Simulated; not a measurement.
**CH5FSiZn: one molecule under many settings**

Aim: run CH5FSiZn under a spread of inputs, and see what each costs and gives.

Method: the settings change from run to run; program: unnamed code, Gaussian basis.

## Step 1: The relaxed structure

An earlier PBE0-D4 in a triple-zeta def2 set relaxation fixed the geometry.

SMILES `C[SiH2][Zn][F]`, 9 atoms, charge 0, spin multiplicity 1.

Atoms are counted from 1 here; the program's logs count them from 0.

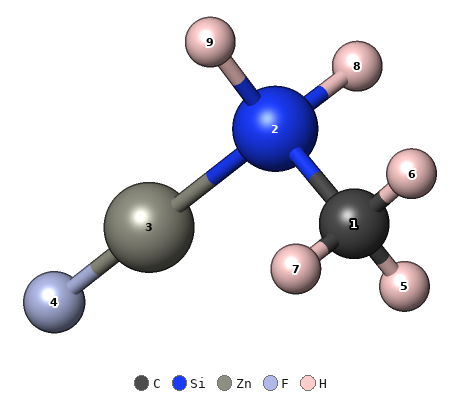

The geometry (carbon dark grey, silicon blue, zinc grey, fluorine light blue, hydrogen pink); atoms are numbered from 1 in the order of the file.

## Step 2: PBEsol/def2-TZVP

Options: atoms shaken by 0.03 Å, a grid of angular degree 23, high accuracy.

File in.yaml:

```yaml
crystal:
  periodic: [false, false, false]
  atoms:
    - {symbol: C, position_ang: [-0.699443, 1.107368, -0.571224]}
    - {symbol: Si, position_ang: [-0.065418, -0.187348, 0.746150]}
    - {symbol: Zn, position_ang: [1.498981, -1.679104, -0.211095]}
    - {symbol: F, position_ang: [2.612004, -2.794721, -0.866889]}
    - {symbol: H, position_ang: [-1.183837, 0.542316, -1.392390]}
    - {symbol: H, position_ang: [-1.375117, 1.726342, 0.004462]}
    - {symbol: H, position_ang: [0.164497, 1.656522, -0.904027]}
    - {symbol: H, position_ang: [-1.245958, -0.925311, 1.278578]}
    - {symbol: H, position_ang: [0.529561, 0.474858, 1.878517]}
basis:
  gaussian: {orbitals: def2-TZVP, final_grid: {core_spheres: 8, valence_spheres: 7, degree: 23}}
hamiltonian: {xc: {name: PBEsol}}
accuracy: high
output: {forces: true}
```

The run is started by

```bash
$ dft run in.yaml --threads 4 --pin off --events-out ev --progress --plain --max-ram 10444MiB
```

Output (excerpt; [...] marks lines left out):

```text
Functional definition: PBEsol
  name "PBEsol"
  cite "Perdew et al., Phys. Rev. Lett. 100, 136406 (2008) doi:10.1103/PhysRevLett.100.136406"
  cite "Perdew, Burke & Ernzerhof, Phys. Rev. Lett. 77, 3865 (1996) doi:10.1103/PhysRevLett.77.3865"
  parent pbesol
[...]
3165 factors; integrals over basis functions are off by at most 2.9e-8 eV
[...]
mean field -60055.03772369 eV, -2206.9819295791 hartree, gradient 6.1e-8 eV, S^2 0.000000; 0 other end points of the search recorded, 0 dependent functions left out
[...]
reference -60055.03772919 eV, -2206.9819297811 hartree; 32, 32 occupied and 145, 145 virtual orbitals, 3165 factors
Total energy: -60055.03772919 eV, -2206.9819297811 hartree
Atom 0 at    -0.699443     1.107368    -0.571224 Å, force     0.336152    -1.848639     0.964063 eV/Å
Atom 1 at    -0.065418    -0.187348     0.746150 Å, force    -0.344975    -0.234505    -1.762614 eV/Å
Atom 2 at     1.498981    -1.679104    -0.211095 Å, force    -1.214143     1.078026     0.817122 eV/Å
Atom 3 at     2.612004    -2.794721    -0.866889 Å, force     0.912759    -0.874996    -0.566607 eV/Å
Atom 4 at    -1.183837     0.542316    -1.392390 Å, force     0.017340     0.421995     0.181023 eV/Å
Atom 5 at    -1.375117     1.726342     0.004462 Å, force    -0.538521     0.512669    -0.086016 eV/Å
Atom 6 at     0.164497     1.656522    -0.904027 Å, force     0.432067     0.546307    -0.440588 eV/Å
Atom 7 at    -1.245958    -0.925311     1.278578 Å, force    -0.119281    -0.192194     0.039671 eV/Å
Atom 8 at     0.529561     0.474858     1.878517 Å, force     0.518602     0.591337     0.853947 eV/Å
Dipole moment:    -0.370358     0.451833     0.102683 e Å
```

Wall time 2 s (4 threads of AMD EPYC 9R45, shared host); peak memory 0.63 GiB.

Largest force 2.112 eV/Å, dipole 2.85 D.

## Step 3: r2SCANh/def2-TZVPD

Set apart from the defaults: charge +1, multiplicity 2, D4 dispersion.

File in.yaml:

```yaml
crystal:
  periodic: [false, false, false]
  atoms:
    - {symbol: C, position_ang: [-0.696531, 1.088526, -0.513400]}
    - {symbol: Si, position_ang: [-0.095835, -0.192940, 0.723465]}
    - {symbol: Zn, position_ang: [1.451353, -1.696106, -0.189435]}
    - {symbol: F, position_ang: [2.615794, -2.825234, -0.883572]}
    - {symbol: H, position_ang: [-1.190736, 0.612441, -1.362508]}
    - {symbol: H, position_ang: [-1.411586, 1.763361, -0.037352]}
    - {symbol: H, position_ang: [0.133829, 1.685877, -0.894824]}
    - {symbol: H, position_ang: [-1.254500, -0.968931, 1.250643]}
    - {symbol: H, position_ang: [0.536712, 0.486709, 1.889884]}
basis:
  gaussian: {orbitals: def2-TZVPD}
total_charge: 1
magnetization: {spin_polarized: true, initial_magnetization: 1}
hamiltonian: {xc: {name: r2SCANh}, dispersion: d4}
output: {forces: true}
```

The command is unchanged.

Output (excerpt; [...] marks lines left out):

```text
Functional definition: r2SCANh
  name "r2SCANh"
  cite "Bursch, Neugebauer, Ehlert & Grimme, J. Chem. Phys. 156, 134105 (2022) doi:10.1063/5.0086040"
  cite "Furness, Kaplan, Ning, Perdew & Sun, J. Phys. Chem. Lett. 11, 8208 (2020) doi:10.1021/acs.jpclett.0c02405"
  cite "Furness, Kaplan, Ning, Perdew & Sun, J. Phys. Chem. Lett. 11, 9248 (2020) doi:10.1021/acs.jpclett.0c03077"
  parent r2scan
[...]
1383 factors; their error is unknown
[...]
mean field -60122.44074413 eV, -2209.4589448926 hartree, gradient 4.3e-5 eV, S^2 0.756473; 4 other end points of the search recorded, 0 dependent functions left out
[...]
reference -60122.44076643 eV, -2209.4589457122 hartree; 32, 31 occupied and 184, 185 virtual orbitals, 1383 factors
Total energy: -60122.47492380 eV, -2209.4602009725 hartree
Atom 0 at    -0.696531     1.088526    -0.513400 Å, force     1.043692    -0.874742    -0.949861 eV/Å
Atom 1 at    -0.095835    -0.192940     0.723465 Å, force    -2.626625     2.672831     1.273620 eV/Å
Atom 2 at     1.451353    -1.696106    -0.189435 Å, force     1.530595    -1.494767    -0.887181 eV/Å
Atom 3 at     2.615794    -2.825234    -0.883572 Å, force    -0.699972     0.683354     0.406936 eV/Å
Atom 4 at    -1.190736     0.612441    -1.362508 Å, force    -0.057213     0.115741     0.017570 eV/Å
Atom 5 at    -1.411586     1.763361    -0.037352 Å, force    -0.097416    -0.121098     0.558160 eV/Å
Atom 6 at     0.133829     1.685877    -0.894824 Å, force    -0.105438     0.079195     0.000936 eV/Å
Atom 7 at    -1.254500    -0.968931     1.250643 Å, force     0.381691    -0.631534    -0.254268 eV/Å
Atom 8 at     0.536712     0.486709     1.889884 Å, force     0.630686    -0.428981    -0.165912 eV/Å
Dipole moment:    -0.859612     0.891765     0.379499 e Å
```

Wall time 6.5 s (4 threads of AMD EPYC 9R45, shared host); peak memory 0.92 GiB.

Largest force 3.958 eV/Å, ⟨S²⟩ 0.756.

## Step 4: HF/STO-3G

Set apart from the defaults: multiplicity 3, relativity set to none.

Changes to in.yaml since step 3:

```diff
@@ -13,6 +13,5 @@
 basis:
-  gaussian: {orbitals: def2-TZVPD}
-total_charge: 1
-magnetization: {spin_polarized: true, initial_magnetization: 1}
-hamiltonian: {xc: {name: r2SCANh}, dispersion: d4}
+  gaussian: {orbitals: STO-3G}
+magnetization: {spin_polarized: true, initial_magnetization: 2}
+hamiltonian: {xc: {name: HF}, pseudopotentials: {relativity: none}}
 output: {forces: true}
```

The command is unchanged.

Output (excerpt; [...] marks lines left out):

```text
Functional definition: HF
  name "HF"
  cite "Fock, Z. Phys. 61, 126 (1930) doi:10.1007/BF01340294"
  parent pbe
[...]
464 factors; integrals over basis functions are off by at most 1.9e-4 eV
[...]
mean field -59357.60597523 eV, -2181.3517855594 hartree, gradient 2.2e-10 eV, S^2 2.999854; 3 other end points of the search recorded, 0 dependent functions left out
[...]
reference -59357.60597523 eV, -2181.3517855594 hartree; 33, 31 occupied and 9, 11 virtual orbitals, 464 factors
Total energy: -59357.60597523 eV, -2181.3517855594 hartree
Atom 0 at    -0.696531     1.088526    -0.513400 Å, force     0.094624    -0.084763    -0.082517 eV/Å
Atom 1 at    -0.095835    -0.192940     0.723465 Å, force    -0.580354    -0.007353     1.630019 eV/Å
Atom 2 at     1.451353    -1.696106    -0.189435 Å, force    -0.567595     0.443102     0.605248 eV/Å
Atom 3 at     2.615794    -2.825234    -0.883572 Å, force     0.268696    -0.194347    -0.322354 eV/Å
Atom 4 at    -1.190736     0.612441    -1.362508 Å, force     0.177450     0.235347     0.317515 eV/Å
Atom 5 at    -1.411586     1.763361    -0.037352 Å, force     0.267430    -0.255357    -0.170590 eV/Å
Atom 6 at     0.133829     1.685877    -0.894824 Å, force    -0.359925    -0.201518     0.128523 eV/Å
Atom 7 at    -1.254500    -0.968931     1.250643 Å, force     1.334457     0.833232    -0.700678 eV/Å
Atom 8 at     0.536712     0.486709     1.889884 Å, force    -0.634783    -0.768343    -1.405165 eV/Å
Dipole moment:    -0.366049     0.388504     0.140160 e Å
```

Run time: 2.8 s. Hardware: 4 threads of AMD EPYC 9R45, shared host.

Largest force 1.730 eV/Å, dipole 2.65 D, ⟨S²⟩ 3.000. The spin excess of 1.00 shows a contaminated determinant.

## Step 5: PBE0/cc-pVTZ

Set apart from the defaults: D4 dispersion, the search for lower states set to full.

Changes to in.yaml since step 4:

```diff
@@ -13,5 +13,5 @@
 basis:
-  gaussian: {orbitals: STO-3G}
-magnetization: {spin_polarized: true, initial_magnetization: 2}
-hamiltonian: {xc: {name: HF}, pseudopotentials: {relativity: none}}
+  gaussian: {orbitals: cc-pVTZ}
+hamiltonian: {xc: {name: PBE0}, dispersion: d4}
+scf: {lower_state_search: full}
 output: {forces: true}
```

Same command.

Output (excerpt; [...] marks lines left out):

```text
Functional definition: PBE0
  name "PBE0"
  cite "Adamo & Barone, J. Chem. Phys. 110, 6158 (1999) doi:10.1063/1.478522"
  cite "Perdew, Burke & Ernzerhof, Phys. Rev. Lett. 77, 3865 (1996) doi:10.1103/PhysRevLett.77.3865"
  parent pbe
[...]
1518 factors; their error is unknown
[...]
mean field -60123.06076169 eV, -2209.4817301179 hartree, gradient 2.7e-5 eV, S^2 0.000000; 2 other end points of the search recorded, 0 dependent functions left out
[...]
reference -60123.06080248 eV, -2209.4817316167 hartree; 32, 32 occupied and 200, 200 virtual orbitals, 1518 factors
Total energy: -60123.19389382 eV, -2209.4866226335 hartree
Atom 0 at    -0.696531     1.088526    -0.513400 Å, force    -0.041278     0.078219    -0.066077 eV/Å
Atom 1 at    -0.095835    -0.192940     0.723465 Å, force     0.075560    -0.087260    -0.012803 eV/Å
Atom 2 at     1.451353    -1.696106    -0.189435 Å, force     0.135054    -0.131442    -0.081465 eV/Å
Atom 3 at     2.615794    -2.825234    -0.883572 Å, force    -0.146155     0.141916     0.087638 eV/Å
Atom 4 at    -1.190736     0.612441    -1.362508 Å, force     0.010129     0.014115     0.016537 eV/Å
Atom 5 at    -1.411586     1.763361    -0.037352 Å, force     0.014204    -0.010028    -0.017506 eV/Å
Atom 6 at     0.133829     1.685877    -0.894824 Å, force    -0.019925    -0.010557     0.006512 eV/Å
Atom 7 at    -1.254500    -0.968931     1.250643 Å, force    -0.042437    -0.020867     0.023616 eV/Å
Atom 8 at     0.536712     0.486709     1.889884 Å, force     0.014848     0.025904     0.043547 eV/Å
Dipole moment:    -0.415674     0.469890     0.095731 e Å
```

Run time: 2.8 s. Hardware: 4 threads of AMD EPYC 9R45, shared host; peak memory 0.76 GiB.

Largest force 0.222 eV/Å, dipole 3.05 D.

(Part 1 of 2 ends here.)
